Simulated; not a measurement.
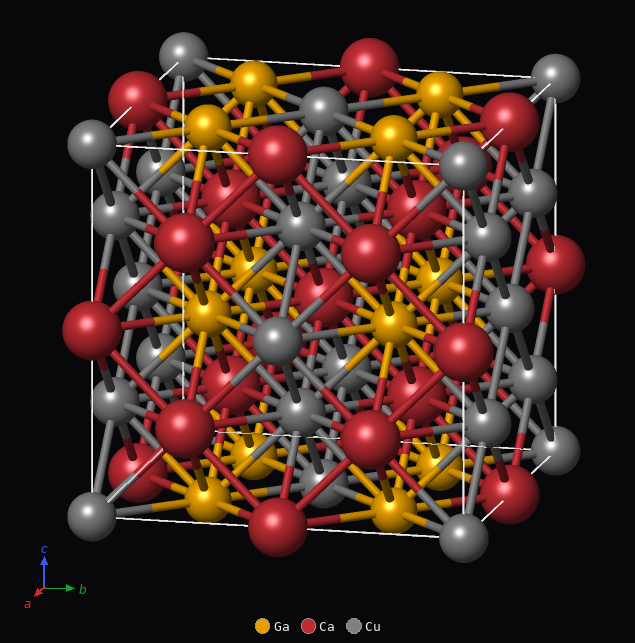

Shown here is a ball-and-stick view of the crystal, taken slightly off an axis. Atoms at the boundary of the conventional unit cell (the box) are drawn once for each face, edge or corner they touch. Cell: a = 8.700 Å, b = 8.700 Å, c = 8.700 Å, α = 90.00°, β = 90.00°, γ = 90.00°.

What can be read from this drawing?

- Formula: Ca3Ga2Cu3.
- Its lattice is face-centred orthorhombic, its space group Fmmm (No. 69).
- The cell has 32 atoms, namely 12 Ca, 8 Ga, 12 Cu.
- Taking every contact within bonding distance, one finds Ca 12, Ga 12 and Cu 12.

The structure was taken from a structure listed in the Materials Project, with elements exchanged, so it need not be a known form of the compound. Earlier steps of the study may have refined or changed the cell and positions. It was set up as input for a calculation with the program.

The PBE cell relaxation behind this (8 atoms in its input) was stopped at its time limit after 16 min of wall time on one thread of Arm Neoverse V1, with a peak memory of 0.97 GiB. The host was shared with other jobs. The program was a development build.
